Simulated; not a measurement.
# NaO+ (triplet): PBE, r2SCAN, PBE0, B3LYP, wB97M-V, B2PLYP, RPA-PBE over vertical gaps between states, cc-pVDZ

Aim: run NaO+ (triplet) with these functionals over vertical gaps between states, and hold them against the top wave-function level at the same points.

Program: an electronic-structure code, Gaussian basis. Level of theory: cc-pVDZ, all electrons in the functionals, frozen cores in the correlation of double hybrids and RPA. These are calculated values, not measurements.

The runs, in order: PBE, r2SCAN, PBE0, B3LYP, wB97M-V, B2PLYP, RPA-PBE, at charge 1, triplet; charge 1, singlet; charge 1, quintet.

19 further runs of the same task are left out: 7 for a known fault of the program, 4 that didn't finish, 8 set aside as unsound or not needed.

## 1. What is computed

The geometry is a PBE0/def2-TZVP stationary point (not a proven minimum).

2 atoms, charge 1, spin multiplicity 3.

Atoms are counted from 1 here; the program's logs count them from 0.

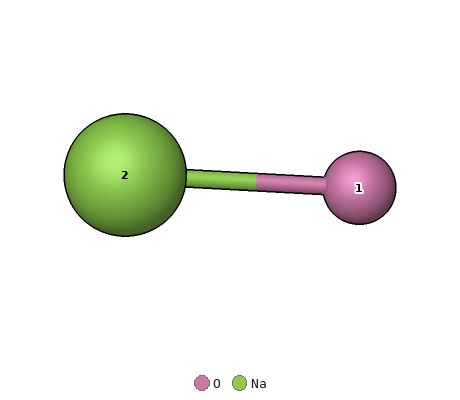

The structure; oxygen pink, sodium green; atoms are numbered from 1 in the order of the file.

No dispersion term is added; wB97M-V holds VV10 nonlocal correlation. B3LYP takes the VWN-RPA correlation.

The geometry shown and the zero of energy belong to the point charge 1, triplet. The yardstick, FCI, and other wave-function levels (R restricted, U unrestricted, valence and pair active spaces) come from earlier runs.

## 2. PBE, charge 1, triplet

Input file in.yaml:

```yaml
crystal:
  periodic: [false, false, false]
  atoms:
    - {symbol: O, position_ang: [0.000000, 0.000000, 0.000000]}
    - {symbol: Na, position_ang: [0.000000, 0.000000, 2.517400]}
basis:
  gaussian: {orbitals: cc-pVDZ}
total_charge: 1
magnetization: {spin_polarized: true, initial_magnetization: 2}
hamiltonian: {xc: {name: PBE}}
output: {orbitals: {seedname: orbitals}}
```

Launch:

```sh
> dft run in.yaml --threads 1 --pin off --events-out ev --progress --plain --max-ram 2393MiB
```

The program printed:

```text
Functional definition: PBE
  name "PBE"
  cite "Perdew, Burke & Ernzerhof, Phys. Rev. Lett. 77, 3865 (1996) doi:10.1103/PhysRevLett.77.3865"
  parent pbe
  parameter kappa = 0.804
  parameter beta = 0.06672455060314922
  exchange = pbe_x(kappa = kappa, mu = beta*pi^2/3)
  correlation = pbe_c(beta = beta)
383 factors; their error is unknown
mean field evaluation 1: about -6442.3012 eV, gradient 3.7e1 eV
mean field evaluation 2: about -6429.6461 eV, gradient 6.0e1 eV
mean field evaluation 4: about -6448.1337 eV, gradient 1.1e-1 eV
mean field evaluation 8: about -6448.0886 eV, gradient 1.6e-2 eV
mean field evaluation 16: about -6448.0886 eV, gradient 4.5e-6 eV
mean field evaluation 32: about -6447.8435 eV, gradient 4.5e0 eV
mean field -6448.08862862 eV, -236.9628864305 hartree, gradient 4.5e-6 eV, S^2 2.002870; 4 other end points of the search recorded, 0 dependent functions left out
reference -6448.08874315 eV, -236.9628906394 hartree; 10, 8 occupied and 22, 24 virtual orbitals, 383 factors
Total energy: -6448.08874315 eV, -236.9628906394 hartree
```

It took 2 s on 1 thread of Arm Neoverse V1, shared host.

From the report: ⟨S²⟩ of the determinant 2.003 (pure triplet: 2.00).

## 3. PBE, charge 1, singlet

in.yaml, as its differences from that of step 2:

```diff
@@ -8,3 +8,3 @@
 total_charge: 1
-magnetization: {spin_polarized: true, initial_magnetization: 2}
+magnetization: {spin_polarized: true, initial_magnetization: 0}
 hamiltonian: {xc: {name: PBE}}
```

Same command.

The program printed:

```text
Functional definition: PBE
  name "PBE"
  cite "Perdew, Burke & Ernzerhof, Phys. Rev. Lett. 77, 3865 (1996) doi:10.1103/PhysRevLett.77.3865"
  parent pbe
  parameter kappa = 0.804
  parameter beta = 0.06672455060314922
  exchange = pbe_x(kappa = kappa, mu = beta*pi^2/3)
  correlation = pbe_c(beta = beta)
383 factors; their error is unknown
mean field evaluation 1: about -6439.0647 eV, gradient 3.8e1 eV
mean field evaluation 2: about -6426.8058 eV, gradient 6.1e1 eV
mean field evaluation 4: about -6445.0821 eV, gradient 6.2e0 eV
mean field evaluation 8: about -6445.1045 eV, gradient 4.9e0 eV
mean field evaluation 16: about -6445.4869 eV, gradient 2.2e0 eV
mean field evaluation 32: about -6447.2216 eV, gradient 1.2e0 eV
mean field evaluation 64: about -6444.5517 eV, gradient 7.0e-2 eV
mean field evaluation 96: about -6444.5771 eV, gradient 3.8e-1 eV
mean field -6447.34800151 eV, -236.9356688859 hartree, gradient 5.0e-6 eV, S^2 1.001749; 11 other end points of the search recorded, 0 dependent functions left out
reference -6447.34811476 eV, -236.9356730479 hartree; 9, 9 occupied and 23, 23 virtual orbitals, 383 factors
Total energy: -6447.34811476 eV, -236.9356730479 hartree
```

Run time: 7 s. Hardware: 1 thread of Arm Neoverse V1, shared host.

From the report: ⟨S²⟩ of the determinant 1.002 (pure singlet: 0.00). The determinant is far from a pure spin state, so its energy mixes those of several spin states (harmless only where they are near-degenerate, as at dissociation).

From charge 1, triplet: +17.1 kcal/mol.

## 4. PBE, charge 1, quintet

in.yaml, as its differences from that of step 3:

```diff
@@ -8,3 +8,3 @@
 total_charge: 1
-magnetization: {spin_polarized: true, initial_magnetization: 0}
+magnetization: {spin_polarized: true, initial_magnetization: 4}
 hamiltonian: {xc: {name: PBE}}
```

The command is unchanged.

The program printed:

```text
Functional definition: PBE
  name "PBE"
  cite "Perdew, Burke & Ernzerhof, Phys. Rev. Lett. 77, 3865 (1996) doi:10.1103/PhysRevLett.77.3865"
  parent pbe
  parameter kappa = 0.804
  parameter beta = 0.06672455060314922
  exchange = pbe_x(kappa = kappa, mu = beta*pi^2/3)
  correlation = pbe_c(beta = beta)
383 factors; their error is unknown
mean field evaluation 1: about -6438.1236 eV, gradient 1.3e1 eV
mean field evaluation 2: about -6438.5872 eV, gradient 8.1e0 eV
mean field evaluation 4: about -6438.8547 eV, gradient 5.5e-2 eV
mean field evaluation 8: about -6438.8099 eV, gradient 1.1e-3 eV
mean field -6438.80993149 eV, -236.6219006001 hartree, gradient 3.9e-5 eV, S^2 6.001227; 0 other end points of the search recorded, 0 dependent functions left out
reference -6438.80999092 eV, -236.6219027841 hartree; 11, 7 occupied and 21, 25 virtual orbitals, 383 factors
Total energy: -6438.80999092 eV, -236.6219027841 hartree
```

It took 1.3 s on 1 thread of Arm Neoverse V1, shared host.

From the report: ⟨S²⟩ of the determinant 6.001 (pure quintet: 6.00).

From charge 1, triplet: +214.0 kcal/mol.

## 5. r2SCAN, charge 1, triplet

Input file in.yaml:

```yaml
crystal:
  periodic: [false, false, false]
  atoms:
    - {symbol: O, position_ang: [0.000000, 0.000000, 0.000000]}
    - {symbol: Na, position_ang: [0.000000, 0.000000, 2.517400]}
basis:
  gaussian: {orbitals: cc-pVDZ}
total_charge: 1
magnetization: {spin_polarized: true, initial_magnetization: 2}
hamiltonian: {xc: {name: r2SCAN}}
```

Launched as before.

The program printed:

```text
Functional definition: r2SCAN
  name "r2SCAN"
  cite "Furness, Kaplan, Ning, Perdew & Sun, J. Phys. Chem. Lett. 11, 8208 (2020) doi:10.1021/acs.jpclett.0c02405"
  cite "Furness, Kaplan, Ning, Perdew & Sun, J. Phys. Chem. Lett. 11, 9248 (2020) doi:10.1021/acs.jpclett.0c03077"
  parent r2scan
  parameter k0 = 0.174
  parameter k1 = 0.065
  parameter a1 = 4.9479
  exchange = r2scan_x(k0 = k0, k1 = k1, a1 = a1)
  correlation = r2scan_c
383 factors; their error is unknown
mean field evaluation 1: about -6447.2076 eV, gradient 3.4e1 eV
mean field evaluation 2: about -6446.4671 eV, gradient 3.6e1 eV
mean field evaluation 4: about -6451.9462 eV, gradient 5.3e-2 eV
mean field evaluation 8: about -6451.9034 eV, gradient 2.4e-3 eV
mean field evaluation 16: about -6451.9034 eV, gradient 1.1e-5 eV
mean field -6451.90338068 eV, -237.1030759828 hartree, gradient 1.1e-5 eV, S^2 2.004699; 1 other end points of the search recorded, 0 dependent functions left out
reference -6451.90344654 eV, -237.1030784033 hartree; 10, 8 occupied and 22, 24 virtual orbitals, 383 factors
Total energy: -6451.90344654 eV, -237.1030784033 hartree
```

It took 4.3 s on 1 thread of Arm Neoverse V1, shared host.

From the report: ⟨S²⟩ of the determinant 2.005 (pure triplet: 2.00).

## 6. r2SCAN, charge 1, singlet

in.yaml, as its differences from that of step 5:

```diff
@@ -8,3 +8,4 @@
 total_charge: 1
-magnetization: {spin_polarized: true, initial_magnetization: 2}
+magnetization: {spin_polarized: true, initial_magnetization: 0}
 hamiltonian: {xc: {name: r2SCAN}}
+output: {forces: true}
```

Launched as before.

The program printed (excerpt; [...] marks lines left out):

```text
Functional definition: r2SCAN
  name "r2SCAN"
  cite "Furness, Kaplan, Ning, Perdew & Sun, J. Phys. Chem. Lett. 11, 8208 (2020) doi:10.1021/acs.jpclett.0c02405"
  cite "Furness, Kaplan, Ning, Perdew & Sun, J. Phys. Chem. Lett. 11, 9248 (2020) doi:10.1021/acs.jpclett.0c03077"
  parent r2scan
[...]
383 factors; their error is unknown
[...]
mean field -6451.22115902 eV, -237.0780047991 hartree, gradient 2.0e-7 eV, S^2 1.003362; 8 other end points of the search recorded, 0 dependent functions left out
[...]
reference -6451.22122329 eV, -237.0780071612 hartree; 9, 9 occupied and 23, 23 virtual orbitals, 383 factors
Total energy: -6451.22122329 eV, -237.0780071612 hartree
Atom 0 at     0.000000     0.000000     0.000000 Å, force     0.000000     0.000000    -0.046788 eV/Å
Atom 1 at     0.000000     0.000000     2.517400 Å, force    -0.000000    -0.000000     0.046788 eV/Å
Dipole moment:     0.000000     0.000000     0.954048 e Å
```

Run time: 19 s. Hardware: 1 thread of Arm Neoverse V1, shared host.

From the report: ⟨S²⟩ of the determinant 1.003 (pure singlet: 0.00). The determinant is far from a pure spin state, so its energy mixes those of several spin states (harmless only where they are near-degenerate, as at dissociation).

From charge 1, triplet: +15.7 kcal/mol.

## 7. r2SCAN, charge 1, quintet

in.yaml, as its differences from that of step 6:

```diff
@@ -8,3 +8,3 @@
 total_charge: 1
-magnetization: {spin_polarized: true, initial_magnetization: 0}
+magnetization: {spin_polarized: true, initial_magnetization: 4}
 hamiltonian: {xc: {name: r2SCAN}}
```

The command is unchanged.

The program printed (excerpt; [...] marks lines left out):

```text
Functional definition: r2SCAN
  name "r2SCAN"
  cite "Furness, Kaplan, Ning, Perdew & Sun, J. Phys. Chem. Lett. 11, 8208 (2020) doi:10.1021/acs.jpclett.0c02405"
  cite "Furness, Kaplan, Ning, Perdew & Sun, J. Phys. Chem. Lett. 11, 9248 (2020) doi:10.1021/acs.jpclett.0c03077"
  parent r2scan
[...]
383 factors; their error is unknown
[...]
mean field -6442.65960584 eV, -236.7633735232 hartree, gradient 3.0e-5 eV, S^2 6.002772; 0 other end points of the search recorded, 0 dependent functions left out
[...]
reference -6442.65963769 eV, -236.7633746935 hartree; 11, 7 occupied and 21, 25 virtual orbitals, 383 factors
Total energy: -6442.65963769 eV, -236.7633746935 hartree
Atom 0 at     0.000000     0.000000     0.000000 Å, force     0.000000     0.000000    -1.943024 eV/Å
Atom 1 at     0.000000     0.000000     2.517400 Å, force    -0.000000     0.000000     1.943024 eV/Å
Dipole moment:    -0.000000     0.000000    -0.608350 e Å
```

Run time: 2.8 s. Hardware: 1 thread of Arm Neoverse V1, shared host.

From the report: ⟨S²⟩ of the determinant 6.003 (pure quintet: 6.00).

From charge 1, triplet: +213.2 kcal/mol.

## 8. PBE0, charge 1, triplet

in.yaml, as its differences from that of step 7:

```diff
@@ -8,4 +8,4 @@
 total_charge: 1
-magnetization: {spin_polarized: true, initial_magnetization: 4}
-hamiltonian: {xc: {name: r2SCAN}}
-output: {forces: true}
+magnetization: {spin_polarized: true, initial_magnetization: 2}
+hamiltonian: {xc: {name: PBE0}}
+output: {orbitals: {seedname: orbitals}}
```

Launched as before.

The program printed:

```text
Functional definition: PBE0
  name "PBE0"
  cite "Adamo & Barone, J. Chem. Phys. 110, 6158 (1999) doi:10.1063/1.478522"
  cite "Perdew, Burke & Ernzerhof, Phys. Rev. Lett. 77, 3865 (1996) doi:10.1103/PhysRevLett.77.3865"
  parent pbe
  parameter a = 0.25
  parameter kappa = 0.804
  parameter beta = 0.06672455060314922
  exchange = (1 - a)*pbe_x(kappa = kappa, mu = beta*pi^2/3) + a*exact_x
  correlation = pbe_c(beta = beta)
295 factors; integrals over basis functions are off by at most 6.0e-4 eV
mean field evaluation 1: about -6444.6473 eV, gradient 3.2e1 eV
mean field evaluation 2: about -6445.6455 eV, gradient 2.8e1 eV
mean field evaluation 4: about -6448.8165 eV, gradient 3.6e-2 eV
mean field evaluation 8: about -6448.8265 eV, gradient 4.7e-3 eV
mean field evaluation 16: about -6448.7342 eV, gradient 5.0e-1 eV
mean field -6448.82650540 eV, -236.9900029020 hartree, gradient 1.1e-5 eV, S^2 2.003317; 1 other end points of the search recorded, 0 dependent functions left out
reference -6448.82659283 eV, -236.9900061148 hartree; 10, 8 occupied and 22, 24 virtual orbitals, 295 factors
Total energy: -6448.82659283 eV, -236.9900061148 hartree
```

It took 1.9 s on 1 thread of Arm Neoverse V1, shared host.

From the report: ⟨S²⟩ of the determinant 2.003 (pure triplet: 2.00).

## 9. PBE0, charge 1, singlet

in.yaml, as its differences from that of step 8:

```diff
@@ -8,4 +8,4 @@
 total_charge: 1
-magnetization: {spin_polarized: true, initial_magnetization: 2}
+magnetization: {spin_polarized: true, initial_magnetization: 0}
 hamiltonian: {xc: {name: PBE0}}
-output: {orbitals: {seedname: orbitals}}
+output: {forces: true, orbitals: {seedname: orbitals}}
```

Same command.

The program printed (excerpt; [...] marks lines left out):

```text
Functional definition: PBE0
  name "PBE0"
  cite "Adamo & Barone, J. Chem. Phys. 110, 6158 (1999) doi:10.1063/1.478522"
  cite "Perdew, Burke & Ernzerhof, Phys. Rev. Lett. 77, 3865 (1996) doi:10.1103/PhysRevLett.77.3865"
  parent pbe
[...]
295 factors; integrals over basis functions are off by at most 6.0e-4 eV
[...]
mean field -6448.04512694 eV, -236.9612877730 hartree, gradient 2.9e-6 eV, S^2 1.002366; 5 other end points of the search recorded, 0 dependent functions left out
[...]
reference -6448.04521340 eV, -236.9612909506 hartree; 9, 9 occupied and 23, 23 virtual orbitals, 295 factors
Total energy: -6448.04521340 eV, -236.9612909506 hartree
Atom 0 at     0.000000     0.000000     0.000000 Å, force     0.000000     0.000000    -0.031385 eV/Å
Atom 1 at     0.000000     0.000000     2.517400 Å, force    -0.000000    -0.000000     0.031385 eV/Å
Dipole moment:     0.000000     0.000000     0.949636 e Å
```

It took 3.1 s on 1 thread of Arm Neoverse V1, shared host.

From the report: ⟨S²⟩ of the determinant 1.002 (pure singlet: 0.00). The determinant is far from a pure spin state, so its energy mixes those of several spin states (harmless only where they are near-degenerate, as at dissociation).

From charge 1, triplet: +18.0 kcal/mol.

The fields below are evaluated on a grid from the run's orbitals.

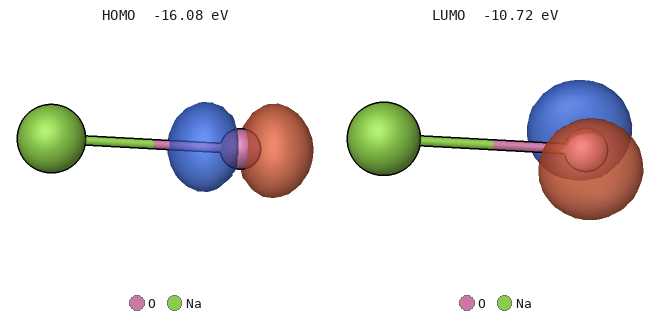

PBE0/cc-pVDZ orbitals (alpha spin) near the gap, drawn at the value that encloses 70 % of each; the two colours are the two signs.

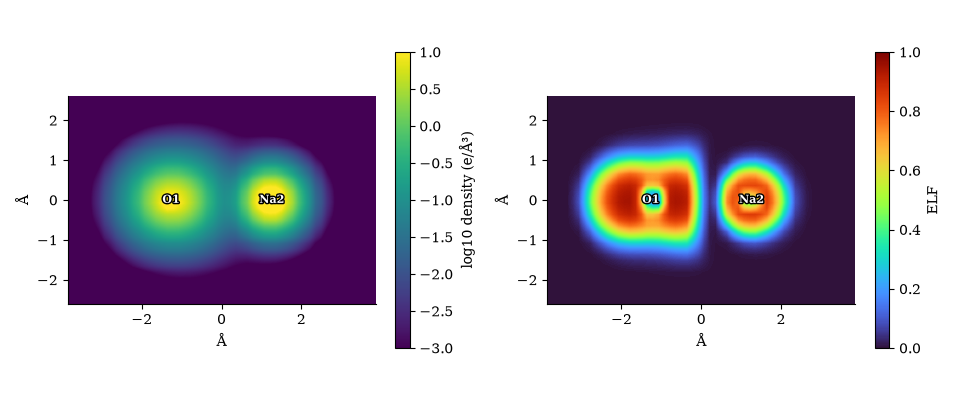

Density (left) and ELF (right) in a plane through or near 2 of the atoms.

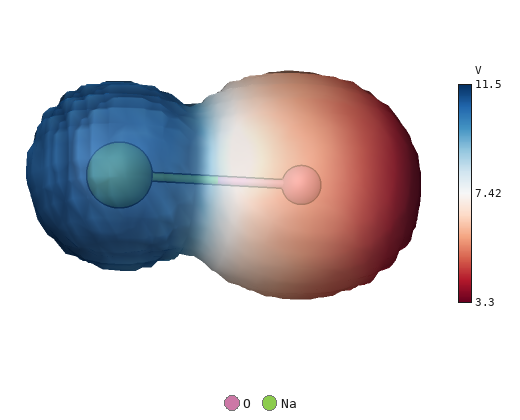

The potential that a unit positive charge feels on the 0.002 e/bohr³ surface, from 3.30 V near O1 to 11.54 V near Na2.

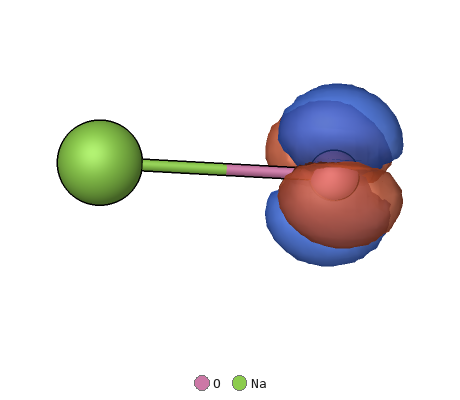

Spin density at ±0.1 e/Å³ (alpha excess blue, beta excess red).

## 10. PBE0, charge 1, quintet

in.yaml, as its differences from that of step 9:

```diff
@@ -8,3 +8,3 @@
 total_charge: 1
-magnetization: {spin_polarized: true, initial_magnetization: 0}
+magnetization: {spin_polarized: true, initial_magnetization: 4}
 hamiltonian: {xc: {name: PBE0}}
```

The command is unchanged.

The program printed (excerpt; [...] marks lines left out):

```text
Functional definition: PBE0
  name "PBE0"
  cite "Adamo & Barone, J. Chem. Phys. 110, 6158 (1999) doi:10.1063/1.478522"
  cite "Perdew, Burke & Ernzerhof, Phys. Rev. Lett. 77, 3865 (1996) doi:10.1103/PhysRevLett.77.3865"
  parent pbe
[...]
295 factors; integrals over basis functions are off by at most 6.0e-4 eV
[...]
mean field -6439.64833541 eV, -236.6527113761 hartree, gradient 2.4e-5 eV, S^2 6.001643; 0 other end points of the search recorded, 0 dependent functions left out
[...]
reference -6439.64837908 eV, -236.6527129809 hartree; 11, 7 occupied and 21, 25 virtual orbitals, 295 factors
Total energy: -6439.64837908 eV, -236.6527129809 hartree
Atom 0 at     0.000000     0.000000     0.000000 Å, force    -0.000000     0.000000    -1.919033 eV/Å
Atom 1 at     0.000000     0.000000     2.517400 Å, force     0.000000     0.000000     1.919033 eV/Å
Dipole moment:    -0.000000     0.000000    -0.587011 e Å
```

Wall time 1.4 s (1 thread of Arm Neoverse V1, shared host).

From the report: ⟨S²⟩ of the determinant 6.002 (pure quintet: 6.00).

From charge 1, triplet: +211.7 kcal/mol.

Orbitals, density, ELF and potential are computed afterwards from the orbital file.

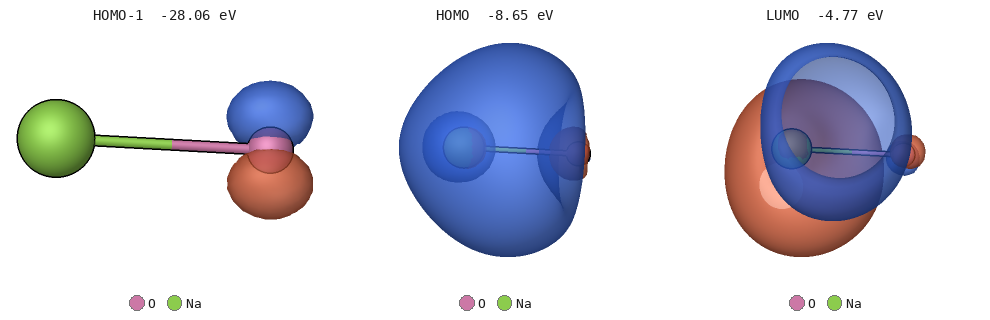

Frontier orbitals at PBE0/cc-pVDZ (alpha spin); each surface holds 70 % of the orbital's density, blue and red mark the sign. The LUMO is diffuse and is cut off by the edge of the grid.

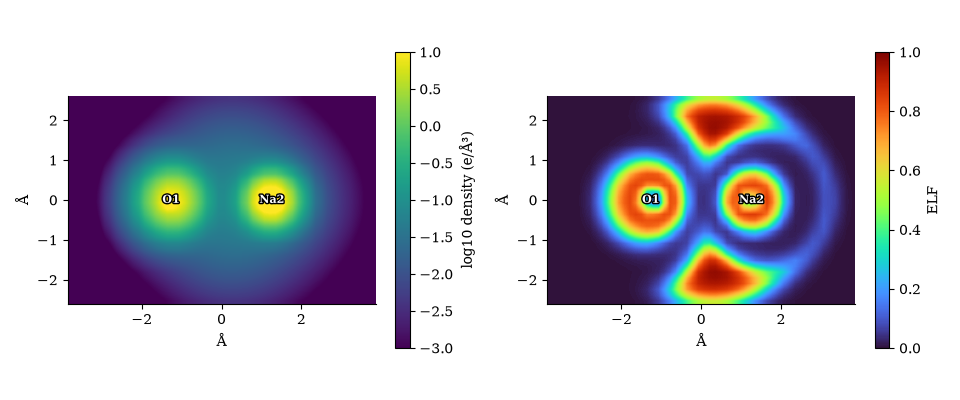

Density (left) and ELF (right) in a plane through or near 2 of the atoms.

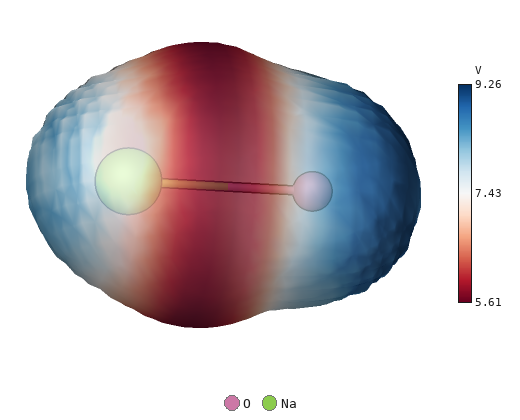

Electrostatic potential on the surface of density 0.002 e/bohr³; red is low, blue high. It runs from 5.61 V near Na2 to 9.26 V near O1.

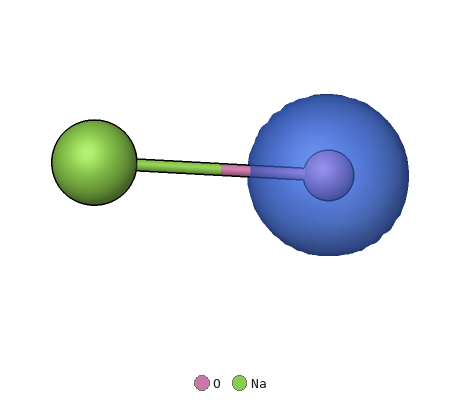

Spin density at ±0.2 e/Å³ (alpha excess blue, beta excess red).

## 11. B3LYP, charge 1, triplet

Input file in.yaml:

```yaml
crystal:
  periodic: [false, false, false]
  atoms:
    - {symbol: O, position_ang: [0.000000, 0.000000, 0.000000]}
    - {symbol: Na, position_ang: [0.000000, 0.000000, 2.517400]}
basis:
  gaussian: {orbitals: cc-pVDZ}
total_charge: 1
magnetization: {spin_polarized: true, initial_magnetization: 2}
hamiltonian: {xc: {name: B3LYP}}
```

The command is unchanged.

The program printed (excerpt; [...] marks lines left out):

```text
Functional definition: B3LYP
  name "B3LYP"
  cite "Stephens, Devlin, Chabalowski & Frisch, J. Phys. Chem. 98, 11623 (1994) doi:10.1021/j100096a001"
  cite "Becke, Phys. Rev. A 38, 3098 (1988) doi:10.1103/PhysRevA.38.3098"
  cite "Lee, Yang & Parr, Phys. Rev. B 37, 785 (1988) doi:10.1103/PhysRevB.37.785"
  cite "Vosko, Wilk & Nusair, Can. J. Phys. 58, 1200 (1980) doi:10.1139/p80-159"
[...]
295 factors; integrals over basis functions are off by at most 6.0e-4 eV
[...]
mean field -6453.92774775 eV, -237.1774701005 hartree, gradient 2.5e-6 eV, S^2 2.003476; 1 other end points of the search recorded, 0 dependent functions left out
reference -6453.92808618 eV, -237.1774825375 hartree; 10, 8 occupied and 22, 24 virtual orbitals, 295 factors
Total energy: -6453.92808618 eV, -237.1774825375 hartree
```

Run time: 1.5 s. Hardware: 1 thread of Arm Neoverse V1, shared host.

From the report: ⟨S²⟩ of the determinant 2.003 (pure triplet: 2.00).

## 12. B3LYP, charge 1, singlet

in.yaml, as its differences from that of step 11:

```diff
@@ -8,3 +8,3 @@
 total_charge: 1
-magnetization: {spin_polarized: true, initial_magnetization: 2}
+magnetization: {spin_polarized: true, initial_magnetization: 0}
 hamiltonian: {xc: {name: B3LYP}}
```

Same command.

The program printed (excerpt; [...] marks lines left out):

```text
Functional definition: B3LYP
  name "B3LYP"
  cite "Stephens, Devlin, Chabalowski & Frisch, J. Phys. Chem. 98, 11623 (1994) doi:10.1021/j100096a001"
  cite "Becke, Phys. Rev. A 38, 3098 (1988) doi:10.1103/PhysRevA.38.3098"
  cite "Lee, Yang & Parr, Phys. Rev. B 37, 785 (1988) doi:10.1103/PhysRevB.37.785"
  cite "Vosko, Wilk & Nusair, Can. J. Phys. 58, 1200 (1980) doi:10.1139/p80-159"
[...]
295 factors; integrals over basis functions are off by at most 6.0e-4 eV
[...]
mean field -6453.19424810 eV, -237.1505144854 hartree, gradient 1.3e-6 eV, S^2 1.001916; 5 other end points of the search recorded, 0 dependent functions left out
reference -6453.19457623 eV, -237.1505265441 hartree; 9, 9 occupied and 23, 23 virtual orbitals, 295 factors
Total energy: -6453.19457623 eV, -237.1505265441 hartree
```

It took 2.9 s on 1 thread of Arm Neoverse V1, shared host.

From the report: ⟨S²⟩ of the determinant 1.002 (pure singlet: 0.00). The determinant is far from a pure spin state, so its energy mixes those of several spin states (harmless only where they are near-degenerate, as at dissociation).

From charge 1, triplet: +16.9 kcal/mol.

## 13. B3LYP, charge 1, quintet

in.yaml, as its differences from that of step 12:

```diff
@@ -8,3 +8,3 @@
 total_charge: 1
-magnetization: {spin_polarized: true, initial_magnetization: 0}
+magnetization: {spin_polarized: true, initial_magnetization: 4}
 hamiltonian: {xc: {name: B3LYP}}
```

The command is unchanged.

The program printed (excerpt; [...] marks lines left out):

```text
Functional definition: B3LYP
  name "B3LYP"
  cite "Stephens, Devlin, Chabalowski & Frisch, J. Phys. Chem. 98, 11623 (1994) doi:10.1021/j100096a001"
  cite "Becke, Phys. Rev. A 38, 3098 (1988) doi:10.1103/PhysRevA.38.3098"
  cite "Lee, Yang & Parr, Phys. Rev. B 37, 785 (1988) doi:10.1103/PhysRevB.37.785"
  cite "Vosko, Wilk & Nusair, Can. J. Phys. 58, 1200 (1980) doi:10.1139/p80-159"
[...]
295 factors; integrals over basis functions are off by at most 6.0e-4 eV
[...]
mean field -6444.55267793 eV, -236.8329426391 hartree, gradient 6.2e-5 eV, S^2 6.001875; 0 other end points of the search recorded, 0 dependent functions left out
reference -6444.55290003 eV, -236.8329508013 hartree; 11, 7 occupied and 21, 25 virtual orbitals, 295 factors
Total energy: -6444.55290003 eV, -236.8329508013 hartree
```

Wall time 1.2 s (1 thread of Arm Neoverse V1, shared host).

From the report: ⟨S²⟩ of the determinant 6.002 (pure quintet: 6.00).

From charge 1, triplet: +216.2 kcal/mol.

[end of part 1 of 2]
